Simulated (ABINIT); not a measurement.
**CsI (Pm-3m): G0W0 with ABINIT, start to end**

Wanted: ground state, empty states, screening and self-energy for CsI (Pm-3m).

Program: ABINIT 10.8.3. Level of theory: PBE and many-body steps on it, plane waves. Results are calculated unless marked as measured.

## Step 1: Starting point

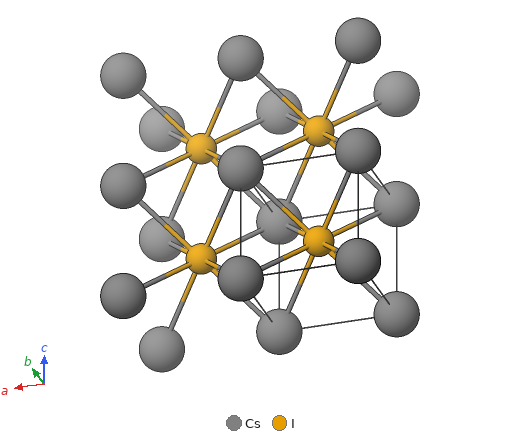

The starting structure, seen from a free direction (caesium grey, iodine orange). 2×1×2 cells are drawn. Some periodic images of atoms are drawn too.

The cell and positions come from the Crystallography Open Database and are kept as given unless a step says otherwise.

## Step 2: Ground state

This step: ABINIT 10.8.3; DFT, PBE with spin-orbit coupling, plane waves, norm-conserving pseudopotentials.

The ground-state density comes first.

The input, run.abi:

```
acell 3*1.0 Angstrom
rprim 
  4.566700000000 0.000000000000 0.000000000000
  0.000000000000 4.566700000000 0.000000000000
  0.000000000000 0.000000000000 4.566700000000
ntypat 2
znucl 55 53
natom 2
typat 1 2
xred 
  0.000000000000 0.000000000000 0.000000000000
  0.500000000000 0.500000000000 0.500000000000
pp_dirpath "pseudos"
pseudos "Cs.upf, I.upf"
ecut 31
nspinor 2
ngkpt 4 4 4
nshiftk 1
shiftk 0 0 0
kptopt 1
chksymbreak 0
nband 26
occopt 1
tolvrs 1e-10
nstep 60
prtwf 0
optforces 0
optstress 0
indata_prefix "in"
outdata_prefix "out"
tmpdata_prefix "tmp"
```

Command:

```bash
OMP_NUM_THREADS=1 mpirun -n 4 abinit run.abi > log
```

Numbers of over 12 decimals in the logs are rounded to 6 here.

The log of the run:

```text
.Version 10.8.3 of ABINIT. v10.8.2 released Aug 2026.

 Symmetries : space group Pm -3 m (#221); Bravais cP (primitive cubic)
================================================================================
 Values of the parameters that define the memory need of the present run
     intxc =       0    ionmov =       0      iscf =       7    lmnmax =      24
     lnmax =      24     mgfft =      45  mpssoang =       7    mqgrid =    3001
     natom =       2  nloc_mem =       1    nspden =       1   nspinor =       2
    nsppol =       1      nsym =      48    n1xccc =    2501    ntypat =       2
    occopt =       1   xclevel =       2
-    mband =          26        mffmem =           1         mkmem =           3
       mpw =        5400          nfft =       91125          nkpt =          10
================================================================================
  Rough estimation (10% accuracy) of disk space for files :
================================================================================

--------------------------------------------------------------------------------
------------- Echo of variables that govern the present computation ------------
--------------------------------------------------------------------------------
 -outvars: echo values of preprocessed input variables --------
            acell      1.8897261259E+00  1.8897261259E+00  1.8897261259E+00 Bohr

      chksymbreak           0
             ecut      3.10000000E+01 Hartree
-          fftalg         312

              ixc     -101130
              kpt      0.00000000E+00  0.00000000E+00  0.00000000E+00
                       2.50000000E-01  0.00000000E+00  0.00000000E+00
                       5.00000000E-01  0.00000000E+00  0.00000000E+00
                       2.50000000E-01  2.50000000E-01  0.00000000E+00
                       5.00000000E-01  2.50000000E-01  0.00000000E+00
                       5.00000000E-01  5.00000000E-01  0.00000000E+00
                       2.50000000E-01  2.50000000E-01  2.50000000E-01
                       5.00000000E-01  2.50000000E-01  2.50000000E-01
                       5.00000000E-01  5.00000000E-01  2.50000000E-01
                       5.00000000E-01  5.00000000E-01  5.00000000E-01
         kptrlatt        4    0    0      0    4    0      0    0    4
          kptrlen      3.45192492E+01
P           mkmem           3
            natom           2
            nband          26
            ngfft          45      45      45
             nkpt          10
          nspinor           2
            nstep          60
             nsym          48
           ntypat           2
              occ      1.000000  1.000000  1.000000  1.000000  1.000000  1.000000
                       1.000000  1.000000  1.000000  1.000000  1.000000  1.000000
                       1.000000  1.000000  1.000000  1.000000  0.000000  0.000000
                       0.000000  0.000000  0.000000  0.000000  0.000000  0.000000
                       0.000000  0.000000
        optforces           0
        optstress           0
            prtwf           0
            rprim      4.5667000000E+00  0.0000000000E+00  0.0000000000E+00
                       0.0000000000E+00  4.5667000000E+00  0.0000000000E+00
[...]
spgroup         221

           tolvrs      1.00000000E-10

             xred      0.0000000000E+00  0.0000000000E+00  0.0000000000E+00
[...]
znucl       55.00000   53.00000

================================================================================

 chkinp: Checking input parameters for consistency.

================================================================================
== DATASET  1 ==================================================================
-   mpi_nproc: 4, omp_nthreads: 1 (-1 if OMP is not activated)

--- !DatasetInfo
iteration_state: {dtset: 1, }
dimensions: {natom: 2, nkpt: 10, mband: 26, nsppol: 1, nspinor: 2, nspden: 1, mpw: 5400, }
cutoff_energies: {ecut:  31.0, pawecutdg:  -1.0, }
electrons: {nelect:   1.60000000E+01, charge:   0.00000000E+00, occopt:   1.00000000E+00, tsmear:   1.00000000E-02, }

 Real(R)+Recip(G) space primitive vectors, cartesian coordinates (Bohr,Bohr^-1):
 R(1)=  8.6298123  0.0000000  0.0000000  G(1)=  0.1158774  0.0000000  0.0000000
 R(2)=  0.0000000  8.6298123  0.0000000  G(2)=  0.0000000  0.1158774  0.0000000
 R(3)=  0.0000000  0.0000000  8.6298123  G(3)=  0.0000000  0.0000000  0.1158774
 Unit cell volume ucvol=  6.4269371E+02 bohr^3
 Angles (23,13,12)=  9.00000000E+01  9.00000000E+01  9.00000000E+01 degrees

 getcut: wavevector=  0.0000  0.0000  0.0000  ngfft=  45  45  45
         ecut(hartree)=     31.000   => boxcut(ratio)=   2.03425

--- Pseudopotential description ------------------------------------------------
- Cs Generated using ONCVPSP code by D. R. Hamann
- 55.00000   9.00000  180418                  znucl, zion, pspdat
12 -101130 3 -1 2414                          pspcod,pspxc,lmax,lloc,mmax
     nproj     2     4     4     2
     spin-orbit psp
        nprojso     4     4     4
  pspatm : epsatm=   22.81320947
         --- l  ekb(1:nproj) -->
[...]
1    6.245935    0.791463    0.024011    0.000130
             2    3.752012    0.910315    0.004014    0.000066
[...]
spin-orbit 1   -0.603740    0.408837    0.110243   -0.002269
  spin-orbit 2    0.149627   -0.067521    0.022360   -0.001784
  spin-orbit 3    0.009363    0.004775   -0.000201   -0.000044
 pspatm: atomic psp has been read  and splines computed

- I Generated using ONCVPSP code by D. R. Hamann
- 53.00000   7.00000  180423                  znucl, zion, pspdat
12 -101130 2 -1 1210                          pspcod,pspxc,lmax,lloc,mmax
     nproj     2     4     4     0
     spin-orbit psp
        nprojso     4     4     0
  pspatm : epsatm=   19.15675463
         --- l  ekb(1:nproj) -->
             0    0.912828    5.952026
             1    3.997763    0.747877    0.008227    0.000022
             2    4.180861    0.714097    0.003511    0.000039
  spin-orbit 1   -0.419626    0.211238    0.050102   -0.000483
  spin-orbit 2    0.305294   -0.042129    0.013865   -0.001013
 pspatm: atomic psp has been read  and splines computed

   6.71519426E+02                                ecore*ucvol(ha*bohr**3)
--------------------------------------------------------------------------------

_setup2: Arith. and geom. avg. npw (full set) are    5296.047    5296.008

================================================================================

--- !BeginCycle
iteration_state: {dtset: 1, }
solver: {iscf: 7, nstep: 60, nline: 4, wfoptalg: 0, }
tolerances: {tolvrs: 1.00E-10, }

     iter   Etot(hartree)      deltaE(h)  residm     vres2
 ETOT  1  -36.433633896292    -3.643E+01 1.685E-02 7.846E+01
 ETOT  2  -36.450190780827    -1.656E-02 7.721E-03 2.770E+00
 ETOT  3  -36.450335250166    -1.445E-04 1.122E-03 2.978E-01
 ETOT  4  -36.450350953241    -1.570E-05 1.322E-03 9.016E-03
 ETOT  5  -36.450351595671    -6.424E-07 7.130E-04 2.394E-04
 ETOT  6  -36.450351633905    -3.823E-08 6.063E-04 5.354E-06
 ETOT  7  -36.450351637310    -3.406E-09 2.059E-04 3.159E-07
 ETOT  8  -36.450351637720    -4.101E-10 1.499E-04 3.388E-08
 ETOT  9  -36.450351637767    -4.654E-11 8.036E-05 1.827E-09
 ETOT 10  -36.450351637772    -5.443E-12 1.207E-04 5.796E-10
 ETOT 11  -36.450351637773    -3.340E-13 4.910E-05 1.794E-11

 At SCF step   11       vres2   =  1.79E-11 < tolvrs=  1.00E-10 =>converged.

--- !ResultsGS
iteration_state: {dtset: 1, }
comment   : Summary of ground state results
lattice_vectors:
- [  8.6298123,   0.0000000,   0.0000000, ]
- [  0.0000000,   8.6298123,   0.0000000, ]
- [  0.0000000,   0.0000000,   8.6298123, ]
lattice_lengths: [   8.62981,    8.62981,    8.62981, ]
lattice_angles: [ 90.000,  90.000,  90.000, ] # degrees, (23, 13, 12)
lattice_volume:   6.4269371E+02
convergence: {deltae: -3.340E-13, res2:  1.794E-11, residm:  4.910E-05, diffor:  0.000E+00, }
etotal    :  -3.64503516E+01
entropy   :   0.00000000E+00
fermie    :   5.97776209E-02
cartesian_stress_tensor: null
pressure_GPa: null
xred      :
- [  0.0000E+00,   0.0000E+00,   0.0000E+00, Cs]
- [  5.0000E-01,   5.0000E-01,   5.0000E-01,  I]
cartesian_forces: null
force_length_stats: {min: null, max: null, mean: null, }

 Integrated electronic density in atomic spheres:
 ------------------------------------------------
 Atom  Sphere_radius  Integrated_density
    1        2.00000          4.46341860
    2        2.00000          2.89677651
================================================================================

 ----iterations are completed or convergence reached----

 Mean square residual over all n,k,spin=   94.384E-08; max=  49.099E-06
 reduced coordinates (array xred) for    2 atoms
       0.000000000000      0.000000000000      0.000000000000
       0.500000000000      0.500000000000      0.500000000000
 rms dE/dt=  0.0000E+00; max dE/dt=  0.0000E+00; dE/dt below (all hartree)
    1       0.000000000000      0.000000000000      0.000000000000
    2       0.000000000000      0.000000000000      0.000000000000

 cartesian coordinates (angstrom) at end:
    1      0.000000     0.000000     0.000000
    2      2.283350     2.283350     2.283350
 length scales=  1.889726125908  1.889726125908  1.889726125908 bohr
              =  1.000000000000  1.000000000000  1.000000000000 angstroms
 prteigrs : about to open file out_EIG
 Fermi (or HOMO) energy (hartree) =   0.05978   Average Vxc (hartree)=  -0.28728
 Eigenvalues (hartree) for nkpt=  10  k points:
 kpt#   1, nband= 26, wtk=  0.01563, kpt=  0.0000  0.0000  0.0000 (reduced coord)
  -0.69703   -0.69703   -0.34006   -0.34006   -0.25095   -0.25095   -0.19076   -0.19076
  -0.19076   -0.19076    0.02092    0.02092    0.05978    0.05978    0.05978    0.05978
   0.19348    0.19348    0.20466    0.20466    0.20466    0.20466    0.33585    0.33585
   0.33593    0.33622
 prteigrs : prtvol=0 or 1, do not print more k-points.

--- !EnergyTerms
iteration_state     : {dtset: 1, }
comment             : Components of total free energy in Hartree
kinetic             :  8.35943605357817E+00
hartree             :  4.04851254483988E+00
xc                  : -1.09203331571624E+01
Ewald energy        : -2.72249608835930E+01
psp_core            :  1.04485140497060E+00
local_psp           : -1.69507626278424E+01
non_local_psp       :  5.19290502743643E+00
total_energy        : -3.64503516377727E+01
total_energy_eV     : -9.91864597217260E+02
band_energy         : -3.20411375326083E+00

== END DATASET(S) ==============================================================
================================================================================

 -outvars: echo values of variables after computation  --------
           etotal     -3.6450351638E+01
            nband          26
             nkpt          10
          spgroup         221
 [... the other variables as echoed above ...]

 Calculation completed.
```

It took 46 s on 4 MPI ranks of Arm Neoverse V2, shared host; peak memory 0.39 GiB.

This step gave:

- total energy: -991.8646 eV
- gap: 3.638 eV
- k of the valence top: 0, 0, 0
- k of the conduction bottom: 0, 0, 0
- least direct gap: 3.638 eV

The gap is direct, at Γ.

## Step 3: Bands along the symmetry lines

The cheap functional maps the bands first; the places of the edges decide which points the dearer methods must see.

The input, run.abi:

```
acell 3*1.0 Angstrom
rprim 
  4.566700000000 0.000000000000 0.000000000000
  0.000000000000 4.566700000000 0.000000000000
  0.000000000000 0.000000000000 4.566700000000
ntypat 2
znucl 55 53
natom 2
typat 1 2
xred 
  0.000000000000 0.000000000000 0.000000000000
  0.500000000000 0.500000000000 0.500000000000
pp_dirpath "pseudos"
pseudos "Cs.upf, I.upf"
ecut 31
nspinor 2
iscf -2
irdden 1
kptopt 0
nkpt 26
kpt 
  0.00000000 0.00000000 0.00000000
  0.00000000 0.12500000 0.00000000
  0.00000000 0.25000000 0.00000000
  0.00000000 0.37500000 0.00000000
  0.00000000 0.50000000 0.00000000
  0.12500000 0.50000000 0.00000000
  0.25000000 0.50000000 0.00000000
  0.37500000 0.50000000 0.00000000
  0.50000000 0.50000000 0.00000000
  0.37500000 0.37500000 0.00000000
  0.25000000 0.25000000 0.00000000
  0.12500000 0.12500000 0.00000000
  0.00000000 0.00000000 0.00000000
  0.12500000 0.12500000 0.12500000
  0.25000000 0.25000000 0.25000000
  0.37500000 0.37500000 0.37500000
  0.50000000 0.50000000 0.50000000
  0.37500000 0.50000000 0.37500000
  0.25000000 0.50000000 0.25000000
  0.12500000 0.50000000 0.12500000
  0.00000000 0.50000000 0.00000000
  0.50000000 0.50000000 0.50000000
  0.50000000 0.50000000 0.37500000
  0.50000000 0.50000000 0.25000000
  0.50000000 0.50000000 0.12500000
  0.50000000 0.50000000 0.00000000
istwfk *1
nband 32
nbdbuf 6
tolwfr 1e-08
nstep 40
prtwf 0
prtvol 0
indata_prefix "in"
outdata_prefix "out"
tmpdata_prefix "tmp"
```

The log of the run:

```text
.Version 10.8.3 of ABINIT. v10.8.2 released Aug 2026.

 Symmetries : space group Pm -3 m (#221); Bravais cP (primitive cubic)
[... echo of the input left out ...]
== DATASET  1 ==================================================================
-   mpi_nproc: 4, omp_nthreads: 1 (-1 if OMP is not activated)

--- !DatasetInfo
iteration_state: {dtset: 1, }
dimensions: {natom: 2, nkpt: 26, mband: 32, nsppol: 1, nspinor: 2, nspden: 1, mpw: 5400, }
cutoff_energies: {ecut:  31.0, pawecutdg:  -1.0, }
electrons: {nelect:   1.60000000E+01, charge:   0.00000000E+00, occopt:   1.00000000E+00, tsmear:   1.00000000E-02, }

 Real(R)+Recip(G) space primitive vectors, cartesian coordinates (Bohr,Bohr^-1):
 R(1)=  8.6298123  0.0000000  0.0000000  G(1)=  0.1158774  0.0000000  0.0000000
 R(2)=  0.0000000  8.6298123  0.0000000  G(2)=  0.0000000  0.1158774  0.0000000
 R(3)=  0.0000000  0.0000000  8.6298123  G(3)=  0.0000000  0.0000000  0.1158774
 Unit cell volume ucvol=  6.4269371E+02 bohr^3
 Angles (23,13,12)=  9.00000000E+01  9.00000000E+01  9.00000000E+01 degrees

 getcut: wavevector=  0.0000  0.0000  0.0000  ngfft=  45  45  45
         ecut(hartree)=     31.000   => boxcut(ratio)=   2.03425

--- Pseudopotential description ------------------------------------------------
- Cs Generated using ONCVPSP code by D. R. Hamann
- 55.00000   9.00000  180418                  znucl, zion, pspdat
12 -101130 3 -1 2414                          pspcod,pspxc,lmax,lloc,mmax
     nproj     2     4     4     2
     spin-orbit psp
        nprojso     4     4     4
  pspatm : epsatm=   22.81320947
         --- l  ekb(1:nproj) -->
             0    0.755064    6.175688
             1    6.245935    0.791463    0.024011    0.000130
             2    3.752012    0.910315    0.004014    0.000066
             3   -9.261955   -2.551545
  spin-orbit 1   -0.603740    0.408837    0.110243   -0.002269
  spin-orbit 2    0.149627   -0.067521    0.022360   -0.001784
  spin-orbit 3    0.009363    0.004775   -0.000201   -0.000044
 pspatm: atomic psp has been read  and splines computed

- I Generated using ONCVPSP code by D. R. Hamann
- 53.00000   7.00000  180423                  znucl, zion, pspdat
12 -101130 2 -1 1210                          pspcod,pspxc,lmax,lloc,mmax
     nproj     2     4     4     0
     spin-orbit psp
        nprojso     4     4     0
  pspatm : epsatm=   19.15675463
         --- l  ekb(1:nproj) -->
             0    0.912828    5.952026
             1    3.997763    0.747877    0.008227    0.000022
             2    4.180861    0.714097    0.003511    0.000039
  spin-orbit 1   -0.419626    0.211238    0.050102   -0.000483
  spin-orbit 2    0.305294   -0.042129    0.013865   -0.001013
 pspatm: atomic psp has been read  and splines computed

--------------------------------------------------------------------------------

================================================================================
[...]
4.3518E-01  4.3518E-01
 Non-SCF case, kpt    3 (  0.00000  0.25000  0.00000), residuals and eigenvalues=
[...]
4.2303E-01  4.2309E-01
[...]
Non-SCF case, kpt   25 (  0.50000  0.50000  0.12500), residuals and eigenvalues=
[...]
4.0662E-01  4.0662E-01
 Non-SCF case, kpt   26 (  0.50000  0.50000  0.00000), residuals and eigenvalues=
[...]
2.3197E-01  2.3197E-01  2.7499E-01  2.7499E-01  2.7579E-01  2.7579E-01
  4.0190E-01  4.0190E-01  4.0273E-01  4.0273E-01  4.0571E-01  4.0571E-01
  4.0596E-01  4.0596E-01

--- !ResultsGS
iteration_state: {dtset: 1, }
comment   : Summary of ground state results
lattice_vectors:
- [  8.6298123,   0.0000000,   0.0000000, ]
- [  0.0000000,   8.6298123,   0.0000000, ]
- [  0.0000000,   0.0000000,   8.6298123, ]
lattice_lengths: [   8.62981,    8.62981,    8.62981, ]
lattice_angles: [ 90.000,  90.000,  90.000, ] # degrees, (23, 13, 12)
lattice_volume:   6.4269371E+02
convergence: {deltae:  0.000E+00, res2:  0.000E+00, residm:  9.995E-09, diffor:  0.000E+00, }
etotal    :  -3.64503516E+01
entropy   :   0.00000000E+00
fermie    :   5.97776209E-02
cartesian_stress_tensor: null
pressure_GPa: null
xred      :
- [  0.0000E+00,   0.0000E+00,   0.0000E+00, Cs]
- [  5.0000E-01,   5.0000E-01,   5.0000E-01,  I]
cartesian_forces: null
force_length_stats: {min: null, max: null, mean: null, }

 Integrated electronic density in atomic spheres:
 ------------------------------------------------
 Atom  Sphere_radius  Integrated_density
    1        2.00000          4.46341860
    2        2.00000          2.89677651
================================================================================

 ----iterations are completed or convergence reached----

 Mean square residual over all n,k,spin=   70.182E-10; max=  99.948E-10
 reduced coordinates (array xred) for    2 atoms
       0.000000000000      0.000000000000      0.000000000000
       0.500000000000      0.500000000000      0.500000000000

 cartesian coordinates (angstrom) at end:
    1      0.000000     0.000000     0.000000
    2      2.283350     2.283350     2.283350
 length scales=  1.889726125908  1.889726125908  1.889726125908 bohr
              =  1.000000000000  1.000000000000  1.000000000000 angstroms
 prteigrs : about to open file out_EIG
 Eigenvalues (hartree) for nkpt=  26  k points:
 kpt#   1, nband= 32, wtk=  1.00000, kpt=  0.0000  0.0000  0.0000 (reduced coord)
[...]
kpt#   2, nband= 32, wtk=  1.00000, kpt=  0.0000  0.1250  0.0000 (reduced coord)
[...]
kpt#   3, nband= 32, wtk=  1.00000, kpt=  0.0000  0.2500  0.0000 (reduced coord)
[...]
kpt#  25, nband= 32, wtk=  1.00000, kpt=  0.5000  0.5000  0.1250 (reduced coord)
[...]
kpt#  26, nband= 32, wtk=  1.00000, kpt=  0.5000  0.5000  0.0000 (reduced coord)
[...]
0.20698    0.20698    0.23197    0.23197    0.27499    0.27499    0.27579    0.27579
   0.40190    0.40190    0.40273    0.40273    0.40571    0.40571    0.40596    0.40596

== END DATASET(S) ==============================================================
================================================================================

 -outvars: echo values of variables after computation  --------
            nband          32
             nkpt          26
          spgroup         221
 [... the other variables as echoed above ...]

 Calculation completed.
```

Elapsed: 82 s, on 4 MPI ranks; peak memory 0.41 GiB.

Numbers from this step:

- gap: 3.638 eV
- k of the valence top: 0, 0, 0
- k of the conduction bottom: 0, 0, 0
- least direct gap: 3.638 eV

The gap is 3.638 eV, as in the run before at this level.

Electronic bands along the path, in eV, zero at the top of the highest filled band; v1 is the highest filled band, c1 the lowest empty one:

```tsv
point	v4	v3	v2	v1	c1	c2	c3	c4
Γ	0.00	0.00	0.00	0.00	3.64	3.64	3.94	3.94
X	-0.71	-0.71	-0.18	-0.18	4.97	4.97	6.24	6.24
M	-0.90	-0.90	-0.12	-0.12	4.01	4.01	4.69	4.69
Γ	0.00	0.00	0.00	0.00	3.64	3.64	3.94	3.94
R	-1.32	-1.32	-1.32	-1.32	6.63	6.63	7.07	7.07
X	-0.71	-0.71	-0.18	-0.18	4.97	4.97	6.24	6.24
jump to R	-1.32	-1.32	-1.32	-1.32	6.63	6.63	7.07	7.07
M	-0.90	-0.90	-0.12	-0.12	4.01	4.01	4.69	4.69
```

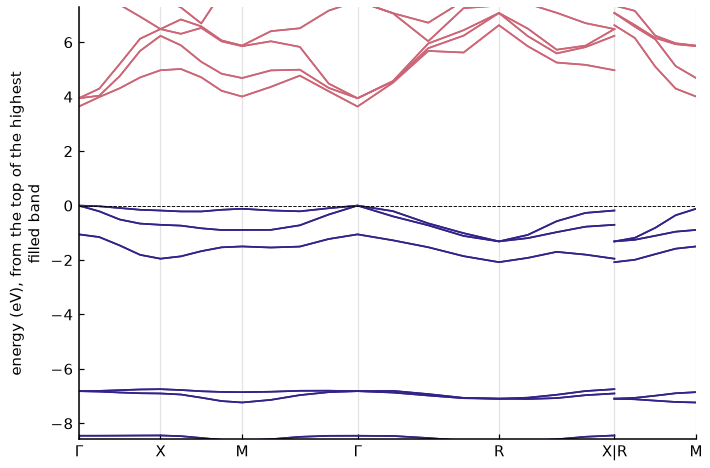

Electronic bands along the path; lines of filled and empty bands in two colours.

(Continued in part 2 of 2.)

[Paths, hosts, dates, memory and timing lines, banners, echoed tables and standing remarks are left out of the program output.]

[Logs are printed without paths, hosts, clocks, repeated set-up lines and the standing remarks that a program may print on its own settings, such as how far it seeks lower states.]

[Runs of the session that timed out or met a known fault of the program may be left out.]

[Hosts, paths, dates, database ids (printed as entryN), source tags and the programs' standing remarks are cut or masked in the printed files.]

[G0W0 gaps are taken among the corrected bands and points alone; a level outside them can change the order at an edge.]

[Where the unnamed code stands beside ABINIT at settings called matched, ABINIT's density can come from a denser mesh and the files from another edition; pairs whose starting gaps differed by over 0.03 eV were left out, so agreement reads better than it is.]
